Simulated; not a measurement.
Molecular dynamics, with input and output: C$_{3}$H$_{9}$ClS$_{3}$Ti (part 1 of 2)

The run: molecular dynamics of C$_{3}$H$_{9}$ClS$_{3}$Ti, SMILES C[S][Ti]([Cl])([S]C)[S]C. Method and program: RKS BLYP-d3bj/def2-SVP.

The geometry comes from this level: PBE0-D4/def2-TZVP. Figures and captions count atoms from 1; the log counts them from 0 in places.

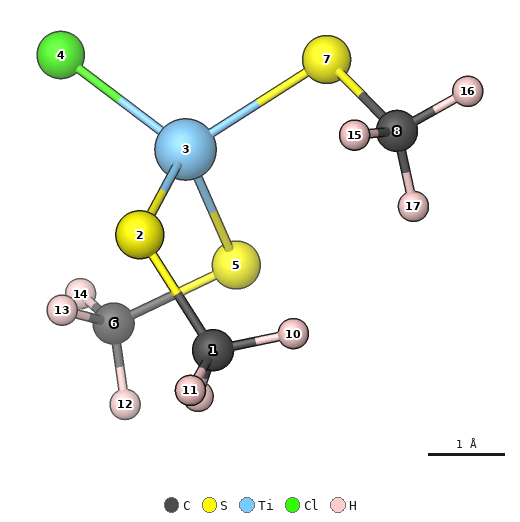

Fig. 1: The starting structure (ball-and-stick view, seen at a tilt; atoms are numbered from 1 in the order of the input). Sticks mark near contacts.

Input file
```yaml
crystal:
  periodic: [false, false, false]
  atoms:
    - {symbol: C, position_ang: [-0.761845, 1.881158, -0.363977]}
    - {symbol: S, position_ang: [-1.194692, 0.870624, 1.081582]}
    - {symbol: Ti, position_ang: [-0.011792, -1.063638, 0.961831]}
    - {symbol: Cl, position_ang: [0.337883, -1.882022, 2.970946]}
    - {symbol: S, position_ang: [1.885681, -0.601850, -0.155864]}
    - {symbol: C, position_ang: [2.630786, 0.479729, 1.109419]}
    - {symbol: S, position_ang: [-1.053245, -2.534068, -0.390987]}
    - {symbol: C, position_ang: [-1.912054, -1.523469, -1.632523]}
    - {symbol: H, position_ang: [0.303256, 2.105107, -0.363596]}
    - {symbol: H, position_ang: [-1.022479, 1.367827, -1.287687]}
    - {symbol: H, position_ang: [-1.334135, 2.806251, -0.294921]}
    - {symbol: H, position_ang: [3.133299, 1.300069, 0.596841]}
    - {symbol: H, position_ang: [1.882350, 0.897197, 1.785799]}
    - {symbol: H, position_ang: [3.356722, -0.091410, 1.685909]}
    - {symbol: H, position_ang: [-2.670167, -0.906826, -1.152756]}
    - {symbol: H, position_ang: [-2.384342, -2.208384, -2.336380]}
    - {symbol: H, position_ang: [-1.204126, -0.896593, -2.173434]}
basis:
  gaussian: {orbitals: def2-SVP}
hamiltonian: {xc: {name: BLYP}, dispersion: d3bj}
md: {timestep: 0.5 fs, n_steps: 20, ensemble: nvt_nose_hoover, temperature: 1500, initial_velocities: maxwell_boltzmann, seed: 679}
```

Run on 4 CPU threads, shared host.

Run as:
```bash
dft run in.yaml --threads 4 --pin off --events-out ev --progress --plain --max-ram 66560MiB --backend cuda --devices 0, --max-vram 37GiB
```

Output
```
Functional definition: BLYP
  name "BLYP"
  cite "Becke, Phys. Rev. A 38, 3098 (1988) doi:10.1103/PhysRevA.38.3098"
  cite "Lee, Yang & Parr, Phys. Rev. B 37, 785 (1988) doi:10.1103/PhysRevB.37.785"
  parameter beta = 0.0042
  parameter a = 0.04918
  parameter b = 0.132
  parameter c = 0.2533
  parameter d = 0.349
  exchange = b88_x(beta = beta)
  correlation = lyp_c(a = a, b = b, c = c, d = d)
2186 factors; their error is unknown
mean field evaluation 1: about -71368.9376 eV, gradient 8.3e1 eV
mean field evaluation 2: about -71327.9867 eV, gradient 1.3e2 eV
mean field evaluation 4: about -71341.9163 eV, gradient 1.6e2 eV
mean field evaluation 8: about -71385.8493 eV, gradient 1.6e-1 eV
mean field -71385.84937804 eV, -2623.3815775765 hartree, gradient 1.6e-5 eV, S^2 0.000000; 0 other end points of the search recorded, 0 dependent functions left out
the calculation of the forces begins
reference -71385.84989319 eV, -2623.3815965078 hartree; 57, 57 occupied and 133, 133 virtual orbitals, 2186 factors
md step     0: t =     0.00 fs  T =  1500.0 K  F+E_penalty+E_count = -71387.34081278 eV  E_kin = 2.908350 eV  conserved = -71384.43246280 eV  (50 SCF iters)
these checks for a lower state are left out or cut short: starts, cluster_reference, orbital_swaps, neighbouring_geometries, increment
2186 factors; their error is unknown
mean field evaluation 16: about -71385.7729 eV, gradient 5.9e-5 eV
mean field -71385.77287358 eV, -2623.3787660894 hartree, gradient 1.3e-5 eV, S^2 0.000000; 0 other end points of the search recorded, 0 dependent functions left out
[... from here on the field's lines of each further geometry are left out, up to the last ...]
md step     1: t =     0.50 fs  T =  1462.5 K  F+E_penalty+E_count = -71387.26691330 eV  E_kin = 2.835583 eV  conserved = -71384.43133083 eV  (35 SCF iters, 3 dispersion substeps)
md step     2: t =     1.00 fs  T =  1399.8 K  F+E_penalty+E_count = -71387.14331660 eV  E_kin = 2.714114 eV  conserved = -71384.42920763 eV  (35 SCF iters, 3 dispersion substeps)
md step     3: t =     1.50 fs  T =  1328.8 K  F+E_penalty+E_count = -71387.00339541 eV  E_kin = 2.576419 eV  conserved = -71384.42699369 eV  (35 SCF iters, 3 dispersion substeps)
md step     4: t =     2.00 fs  T =  1266.5 K  F+E_penalty+E_count = -71386.88146637 eV  E_kin = 2.455682 eV  conserved = -71384.42582825 eV  (35 SCF iters, 3 dispersion substeps)
md step     5: t =     2.50 fs  T =  1222.2 K  F+E_penalty+E_count = -71386.79598439 eV  E_kin = 2.369817 eV  conserved = -71384.42625488 eV  (35 SCF iters, 3 dispersion substeps)
md step     6: t =     3.00 fs  T =  1193.4 K  F+E_penalty+E_count = -71386.74146774 eV  E_kin = 2.313833 eV  conserved = -71384.42778651 eV  (35 SCF iters, 3 dispersion substeps)
md step     7: t =     3.50 fs  T =  1168.8 K  F+E_penalty+E_count = -71386.69534032 eV  E_kin = 2.266241 eV  conserved = -71384.42933809 eV  (35 SCF iters, 3 dispersion substeps)
md step     8: t =     4.00 fs  T =  1136.8 K  F+E_penalty+E_count = -71386.63376250 eV  E_kin = 2.204061 eV  conserved = -71384.43004854 eV  (35 SCF iters, 3 dispersion substeps)
md step     9: t =     4.50 fs  T =  1091.1 K  F+E_penalty+E_count = -71386.54477098 eV  E_kin = 2.115537 eV  conserved = -71384.42971264 eV  (35 SCF iters, 3 dispersion substeps)
md step    10: t =     5.00 fs  T =  1033.6 K  F+E_penalty+E_count = -71386.43207701 eV  E_kin = 2.004063 eV  conserved = -71384.42864659 eV  (35 SCF iters, 3 dispersion substeps)
md step    11: t =     5.50 fs  T =   971.9 K  F+E_penalty+E_count = -71386.31092831 eV  E_kin = 1.884404 eV  conserved = -71384.42733132 eV  (35 SCF iters, 3 dispersion substeps)
md step    12: t =     6.00 fs  T =   915.9 K  F+E_penalty+E_count = -71386.20104578 eV  E_kin = 1.775896 eV  conserved = -71384.42615404 eV  (35 SCF iters, 3 dispersion substeps)
md step    13: t =     6.50 fs  T =   875.0 K  F+E_penalty+E_count = -71386.12059168 eV  E_kin = 1.696490 eV  conserved = -71384.42532654 eV  (35 SCF iters, 3 dispersion substeps)
md step    14: t =     7.00 fs  T =   855.8 K  F+E_penalty+E_count = -71386.08265726 eV  E_kin = 1.659220 eV  conserved = -71384.42491023 eV  (35 SCF iters, 3 dispersion substeps)
md step    15: t =     7.50 fs  T =   861.8 K  F+E_penalty+E_count = -71386.09402839 eV  E_kin = 1.670898 eV  conserved = -71384.42488638 eV  (35 SCF iters, 3 dispersion substeps)
md step    16: t =     8.00 fs  T =   893.3 K  F+E_penalty+E_count = -71386.15524710 eV  E_kin = 1.732100 eV  conserved = -71384.42522749 eV  (35 SCF iters, 3 dispersion substeps)
md step    17: t =     8.50 fs  T =   947.7 K  F+E_penalty+E_count = -71386.26093445 eV  E_kin = 1.837456 eV  conserved = -71384.42593570 eV  (35 SCF iters, 3 dispersion substeps)
md step    18: t =     9.00 fs  T =  1019.0 K  F+E_penalty+E_count = -71386.39978509 eV  E_kin = 1.975650 eV  conserved = -71384.42702946 eV  (35 SCF iters, 3 dispersion substeps)
md step    19: t =     9.50 fs  T =  1098.3 K  F+E_penalty+E_count = -71386.55447695 eV  E_kin = 2.129414 eV  conserved = -71384.42846140 eV  (35 SCF iters, 3 dispersion substeps)
the calculation of the forces begins
reference -71385.20749288 eV, -2623.3579887317 hartree; 57, 57 occupied and 133, 133 virtual orbitals, 2186 factors
2186 factors; their error is unknown
mean field -71385.20697298 eV, -2623.3579696260 hartree, gradient 1.5e-5 eV, S^2 0.000000; 1 other end points of the search recorded, 0 dependent functions left out
the calculation of the forces begins
reference -71385.20749288 eV, -2623.3579887317 hartree; 57, 57 occupied and 133, 133 virtual orbitals, 2186 factors
md step    20: t =    10.00 fs  T =  1174.2 K  F+E_penalty+E_count = -71386.70270558 eV  E_kin = 2.276666 eV  conserved = -71384.43000859 eV  (25 SCF iters, 3 dispersion substeps)
```

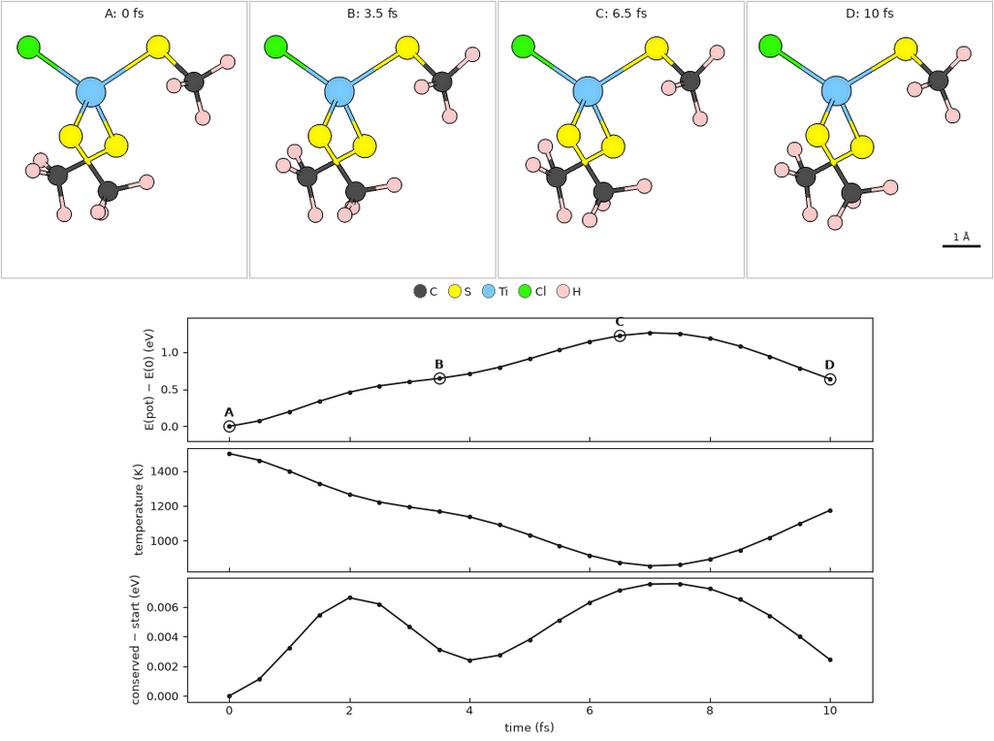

Fig. 2: Frames of the molecular dynamics (ball-and-stick, seen at a tilt) above the curves, on which the letters mark them. The trajectory kept here has 21 frames over 10 fs. The temperature starts at 1500 K, ranges from 856 to 1500 K and averages 968 K over the second half. The potential energy ends 0.638 eV above its first value. The conserved quantity stays within 0.0076 eV. After an unweighted best fit of the last frame on the first, the root-mean-square displacement is 0.21 Å, and H9 has moved furthest (0.39 Å).

```
Total energy: -71386.70322548 eV, -2623.4129558909 hartree
Atom 0 at    -0.655007     1.905966    -0.325062 Å, force    -1.131456     0.663180    -0.805868 eV/Å
Atom 1 at    -1.225147     0.848339     1.063540 Å, force     0.069403    -0.437921     0.326157 eV/Å
Atom 2 at     0.046271    -1.122414     0.967959 Å, force    -1.529043     0.289452     0.934552 eV/Å
Atom 3 at     0.269564    -1.851920     3.074241 Å, force     0.162134     0.017331    -0.208100 eV/Å
Atom 4 at     1.816521    -0.537048    -0.185725 Å, force     0.081571    -0.433810    -2.530574 eV/Å
Atom 5 at     2.655255     0.487968     1.018722 Å, force     0.232551    -1.251802     0.977663 eV/Å
Atom 6 at    -0.965000    -2.533140    -0.467191 Å, force    -0.230512    -0.153170     0.098415 eV/Å
Atom 7 at    -2.040341    -1.496078    -1.589534 Å, force     1.642509     1.117307     0.385589 eV/Å
Atom 8 at     0.395678     1.675343    -0.434522 Å, force     0.815876     0.465825    -0.180186 eV/Å
Atom 9 at    -1.142299     1.584680    -1.290462 Å, force     0.112695     0.166691     0.548285 eV/Å
Atom 10 at    -0.916622     3.010321    -0.161594 Å, force     0.442079    -1.126443     0.038589 eV/Å
Atom 11 at     3.378758     1.191177     0.575462 Å, force    -0.140461     0.155603     0.149531 eV/Å
Atom 12 at     1.878960     0.846516     1.693901 Å, force     0.017646     1.070885     0.368377 eV/Å
Atom 13 at     3.099091    -0.371479     1.547232 Å, force     1.007184     0.721462     0.594251 eV/Å
Atom 14 at    -2.661445    -0.758788    -1.058654 Å, force     0.151908     0.105589     0.379423 eV/Å
Atom 15 at    -2.694275    -2.221072    -2.013777 Å, force    -0.681053    -0.757242    -1.233719 eV/Å
Atom 16 at    -1.306425    -0.952923    -2.269536 Å, force    -1.023031    -0.612936     0.157615 eV/Å
Dipole moment:     0.113467     0.440358    -0.474843 e Å
```

Trajectory as extended XYZ (Å, eV, eV/Å), 13 of the 21 frames kept, from step=0 to step=20
```
17
Properties=species:S:1:pos:R:3:forces:R:3 step=0 time_fs=0.0 energy=-71387.34081 temperature=1500.0
C    -0.7618    1.8812   -0.3640    0.0138   0.0705  -0.0564
S    -1.1947    0.8706    1.0816   -0.3540  -0.1172   0.5812
Ti   -0.0118   -1.0636    0.9618   -0.0491  -0.0913   0.1849
Cl    0.3379   -1.8820    2.9709    0.0657  -0.1057   0.2889
S     1.8857   -0.6018   -0.1559    0.0066  -0.3309  -0.7443
C     2.6308    0.4797    1.1094    0.0338   0.0734   0.0916
S    -1.0532   -2.5341   -0.3910    0.1944  -0.6376   0.2806
C    -1.9121   -1.5235   -1.6325   -0.0619   0.0135  -0.0704
H     0.3033    2.1051   -0.3636    0.5587   0.1222  -0.0343
H    -1.0225    1.3678   -1.2877   -0.1201  -0.2504  -0.4975
H    -1.3341    2.8063   -0.2949   -0.2749   0.4924  -0.0112
H     3.1333    1.3001    0.5968    0.2723   0.4296  -0.2301
H     1.8823    0.8972    1.7858   -0.3670   0.2019   0.3375
H     3.3567   -0.0914    1.6859    0.3893  -0.2664   0.3298
H    -2.6702   -0.9068   -1.1528   -0.3910   0.3491   0.2256
H    -2.3843   -2.2084   -2.3364   -0.2626  -0.3118  -0.3922
H    -1.2041   -0.8966   -2.1734    0.3461   0.3587  -0.2837
17
Properties=species:S:1:pos:R:3:forces:R:3 step=2 time_fs=1.0 energy=-71387.14332 temperature=1399.8
C    -0.7550    1.8854   -0.3584    1.0892  -0.7726   0.3253
S    -1.1973    0.8689    1.0790   -0.3546  -0.2202   0.5892
Ti   -0.0054   -1.0696    0.9621   -0.2303  -0.0397   0.2387
Cl    0.3309   -1.8789    2.9811    0.0849  -0.0934   0.2555
S     1.8790   -0.5946   -0.1563   -0.0767  -0.4425  -1.1018
C     2.6359    0.4841    1.0975   -0.9913   0.2769  -0.2387
S    -1.0445   -2.5333   -0.3992    0.1811  -0.5974   0.3651
C    -1.9197   -1.5174   -1.6298   -1.5811  -1.3167   0.5458
H     0.3285    2.0387   -0.3702    0.3301   0.2464  -0.0109
H    -1.0250    1.4054   -1.2741   -0.3777  -0.6807  -1.1082
H    -1.2866    2.7953   -0.2908   -0.7962   1.6637   0.1809
H     3.1580    1.2803    0.5723    0.2978   0.5291  -0.0319
H     1.8632    0.8509    1.7820   -0.1568   0.4954   0.1932
H     3.2797   -0.1438    1.6539    1.3522  -0.7290   0.9513
H    -2.6796   -0.8934   -1.1532   -0.2393   0.2908   0.2877
H    -2.4445   -2.2421   -2.2889    0.2086   0.2674  -0.1872
H    -1.2264   -0.9178   -2.1405    1.2599   1.1223  -1.2539
17
Properties=species:S:1:pos:R:3:forces:R:3 step=3 time_fs=1.5 energy=-71387.00340 temperature=1328.8
C    -0.7513    1.8873   -0.3555    1.5634  -1.1305   0.4056
S    -1.1987    0.8680    1.0778   -0.3536  -0.2633   0.5881
Ti   -0.0021   -1.0725    0.9622   -0.3219  -0.0156   0.2665
Cl    0.3274   -1.8774    2.9862    0.0944  -0.0871   0.2375
S     1.8757   -0.5910   -0.1567   -0.1208  -0.4918  -1.2838
C     2.6382    0.4863    1.0914   -1.2967   0.3153  -0.2369
S    -1.0402   -2.5330   -0.4032    0.1716  -0.5766   0.4003
C    -1.9239   -1.5147   -1.6283   -2.2657  -1.8497   0.8071
H     0.3424    2.0064   -0.3736    0.1256   0.3041  -0.0029
H    -1.0275    1.4220   -1.2710   -0.4698  -0.8046  -1.2805
H    -1.2654    2.7952   -0.2881   -0.9420   2.0935   0.2630
H     3.1714    1.2723    0.5598    0.2785   0.5147   0.0969
H     1.8529    0.8294    1.7809   -0.0053   0.6216   0.0877
H     3.2456   -0.1723    1.6410    1.6171  -0.8187   1.1027
H    -2.6853   -0.8856   -1.1525   -0.1273   0.2323   0.2881
H    -2.4741   -2.2583   -2.2659    0.4534   0.5597  -0.1042
H    -1.2335   -0.9248   -2.1279    1.5992   1.3968  -1.6350
```

Timing: the run behind this (17 atoms in its input) needed 26 s on one NVIDIA H100 GPU, with 4 threads of AMD EPYC 7R13. The machine and GPU were shared with other jobs. The program was a development build.
